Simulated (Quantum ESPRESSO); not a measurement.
# Collinear magnetic orders of CrSe2 with Quantum ESPRESSO, part 2 of 2

Aim: find out which collinear order of CrSe2 costs least.

Quantum ESPRESSO 7.5; PBEsol; plane waves with GBRV 1.5 PBEsol potentials, no spin-orbit coupling.

So far, absolute magnetization (μB): step 2 (start 1: ferro +) 3.15.

**4. Run 3, typed as antiferro q=(0,0,1/2) +−**

This order needs a doubled cell of 6 atoms.

File pw.in:

```
&CONTROL
  calculation = 'scf'
  prefix = 'pwscf'
  outdir = './tmp'
  pseudo_dir = './pseudo'
  disk_io = 'nowf'
/
&SYSTEM
  ibrav = 0
  celldm(1) = 8
  nat = 6
  ntyp = 3
  ecutwfc = 40
  ecutrho = 280
  nbnd = 36
  occupations = 'smearing'
  smearing = 'fd'
  degauss = 0.00367493
  nspin = 2
  starting_magnetization(1) = 0.2143
  starting_magnetization(2) = -0.2143
  starting_magnetization(3) = 0
/
&ELECTRONS
  conv_thr = 1.2d-08
  electron_maxstep = 150
  mixing_beta = 0.3
/
ATOMIC_SPECIES
Cr1    51.9961 cr_pbesol_v1.5.uspp.F.UPF
Cr2    51.9961 cr_pbesol_v1.5.uspp.F.UPF
Se     78.9710 se_pbesol_v1.uspp.F.UPF
CELL_PARAMETERS alat
   0.8333847648077    0.0000000000000    0.0000000000000
  -0.4166923824039    0.7217323774408    0.0000000000000
   0.0000000000000    0.0000000000000    2.7273599201999
ATOMIC_POSITIONS crystal
Cr1     0.0000000000    0.0000000000    0.0000000000
Cr2     0.0000000000    0.0000000000    0.5000000000
Se      0.6666666700    0.3333333300    0.3764255050
Se      0.6666666700    0.3333333300    0.8764255050
Se      0.3333333300    0.6666666700    0.1235744950
Se      0.3333333300    0.6666666700    0.6235744950
K_POINTS automatic
6 6 3 0 0 0
```

Run with:

```bash
OMP_NUM_THREADS=1 mpirun -n 4 pw.x -nk 4 -in pw.in > pw.out
```

The program printed:

```text
     [... lines left out ...]
Program PWSCF v.7.5 starts
     [... lines left out ...]
     number of atoms/cell      =            6
     [... lines left out ...]
     number of electrons       =        52.00
     number of Kohn-Sham states=           36
     kinetic-energy cutoff     =      40.0000  Ry
     charge density cutoff     =     280.0000  Ry
     scf convergence threshold =      1.2E-08
     [... lines left out ...]
     12 Sym. Ops., with inversion, found
     [... lines left out ...]
     number of k points=    17  Fermi-Dirac smearing, width (Ry)=  0.0037
     [... lines left out ...]
     iteration # 15     ecut=    40.00 Ry     beta= 0.30
     [... lines left out ...]
     Magnetic moment per site  (integrated on atomic sphere of radius R)
     atom   1 (R=0.242)  charge= 12.0879  magn=  2.4271
     atom   2 (R=0.242)  charge= 12.0879  magn= -2.4271
     atom   3 (R=0.242)  charge=  3.6655  magn=  0.1350
     atom   4 (R=0.242)  charge=  3.6656  magn= -0.1350
     atom   5 (R=0.242)  charge=  3.6656  magn= -0.1350
     atom   6 (R=0.242)  charge=  3.6655  magn=  0.1350
     [... lines left out ...]
     the Fermi energy is     7.7609 ev
!    total energy              =    -524.18112048 Ry
     estimated scf accuracy    <          5.7E-09 Ry
     smearing contrib. (-TS)   =      -0.00378490 Ry
     [... lines left out ...]
     total magnetization       =     0.00 Bohr mag/cell
     absolute magnetization    =     6.17 Bohr mag/cell
     convergence has been achieved in  15 iterations
```

Elapsed: 48 s, on 4 MPI ranks of Intel Xeon Platinum 8488C (Sapphire Rapids), shared host; peak memory 0.63 GiB.

Spin moment in the atom's sphere by atom:

```
atom  spin moment in the atom's sphere (μB)
 Cr1                                   2.43
 Cr2                                  -2.43
 Se3                                   0.14
 Se4                                  -0.14
 Se5                                  -0.14
 Se6                                   0.14
```

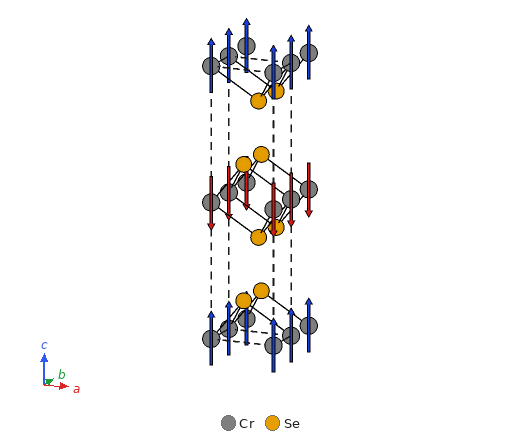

Spin moment in the atom's sphere as arrows, the longest 2.43 μB. Up and down stand for the sign. Arrows give size and sign along the axis of quantisation, drawn up and down the page. The two directions have two colours. Bonds to atoms that aren't drawn are left out. 1×2×1 cells are drawn. Some periodic images of atoms are drawn too.

Read from the output:

| Item | Value |
| --- | --- |
| smearing term TS | 0.05150 eV |
| magnetization | 0 μB |
| absolute magnetization | 6.174 μB |
| final state | antiferromagnetic |

**5. Run 4 (no spin polarisation)**

File pw.in:

```
&CONTROL
  calculation = 'scf'
  prefix = 'pwscf'
  outdir = './tmp'
  pseudo_dir = './pseudo'
  disk_io = 'nowf'
/
&SYSTEM
  ibrav = 0
  celldm(1) = 8
  nat = 3
  ntyp = 2
  ecutwfc = 40
  ecutrho = 280
  nbnd = 20
  occupations = 'smearing'
  smearing = 'fd'
  degauss = 0.00367493
/
&ELECTRONS
  conv_thr = 6d-09
  electron_maxstep = 150
  mixing_beta = 0.3
/
ATOMIC_SPECIES
Cr     51.9961 cr_pbesol_v1.5.uspp.F.UPF
Se     78.9710 se_pbesol_v1.uspp.F.UPF
CELL_PARAMETERS alat
   0.8333847648077    0.0000000000000    0.0000000000000
  -0.4166923824039    0.7217323774408    0.0000000000000
   0.0000000000000    0.0000000000000    1.3636799600999
ATOMIC_POSITIONS crystal
Cr      0.0000000000    0.0000000000    0.0000000000
Se      0.6666666700    0.3333333300    0.7528510100
Se      0.3333333300    0.6666666700    0.2471489900
K_POINTS automatic
6 6 6 0 0 0
```

The program printed:

```text
     [... lines left out ...]
Program PWSCF v.7.5 starts
     [... lines left out ...]
     number of atoms/cell      =            3
     [... lines left out ...]
     number of electrons       =        26.00
     number of Kohn-Sham states=           20
     kinetic-energy cutoff     =      40.0000  Ry
     charge density cutoff     =     280.0000  Ry
     scf convergence threshold =      6.0E-09
     [... lines left out ...]
     12 Sym. Ops., with inversion, found
     [... lines left out ...]
     number of k points=    34  Fermi-Dirac smearing, width (Ry)=  0.0037
     [... lines left out ...]
     iteration # 13     ecut=    40.00 Ry     beta= 0.30
     [... lines left out ...]
     the Fermi energy is     8.0140 ev
!    total energy              =    -262.04622705 Ry
     estimated scf accuracy    <          1.1E-09 Ry
     smearing contrib. (-TS)   =      -0.00240919 Ry
     [... lines left out ...]
     convergence has been achieved in  13 iterations
```

Run time: 9.3 s. Hardware: 4 MPI ranks; peak memory 0.38 GiB; 36 s of CPU time.

Read from the output:

| Property | Result |
| --- | --- |
| smearing term TS | 0.03278 eV |
| final state | non-magnetic (no spin polarisation) |

**6. The states side by side**

An order is kept where moments of 0.15 μB or more survive with the typed signs; meshes match where a doubled cell samples the same k points as the first cell.

Orders:

```csv
start,final state,typed order kept,energy over the lowest (meV a seeded atom),largest site moment (μB),net moment (μB a cell of the first run),mesh matched,CPU time (s)
ferro +,ferromagnetic,yes,0,2.426,2.231,yes,68.02
"antiferro q=(0,1/2,1/2) +-",antiferromagnetic,yes,68.77,2.318,0,yes,281.8
"antiferro q=(0,0,1/2) +-",antiferromagnetic,yes,35.95,2.427,0,yes,192.2
no spin polarisation,non-magnetic,-,639.1,0,0,yes,35.9
```

**7. Couplings from the energies**

E = −Σ J e·e over ordered pairs of unit vectors, so each pair counts twice. As many shells are taken as there are differences of energy, so the couplings are solved for and no residual tests the model; further shells are folded in, and shells whose pairs keep their relative signs in all orders cancel and are not probed. Couplings from the energies:

```csv
pair,distance (Å),neighbours an atom,J (meV)
Cr-Cr,3.528,6,4.102
Cr-Cr,5.773,2,8.988
```

**8. Results**

```yaml
lowest_state_found: ferromagnetic (from ferro +)
largest_site_moment: 2.43 μB
next_state_with_moments: antiferromagnetic, 36.0 meV a seeded atom higher
state_without_moments: 639 meV a seeded atom higher
j_of_the_weightiest_shell: 4.10 meV
```

What this shows: Forming the moments gains more than four times the spread of the orders, as local moments do. The largest moment changes by 4.5 % between the kept orders, as for well localised moments. Only these 4 starts were compared; other wavevectors, canted and longer-period orders were not.

[Logs and program files are shortened in this print: banners, set-up blocks, solver, clock and traceback lines can be left out without a mark of their own.]

[Logs are printed without paths, hosts, clocks, repeated set-up lines and the standing remarks that a program may print on its own settings, such as how far it seeks lower states.]

[Hosts, paths, dates, database ids (printed as entryN), source tags and the programs' standing remarks are cut or masked in the printed files.]

[Where a cell is said to come from a database of computed structures, the database is the Materials Project.]
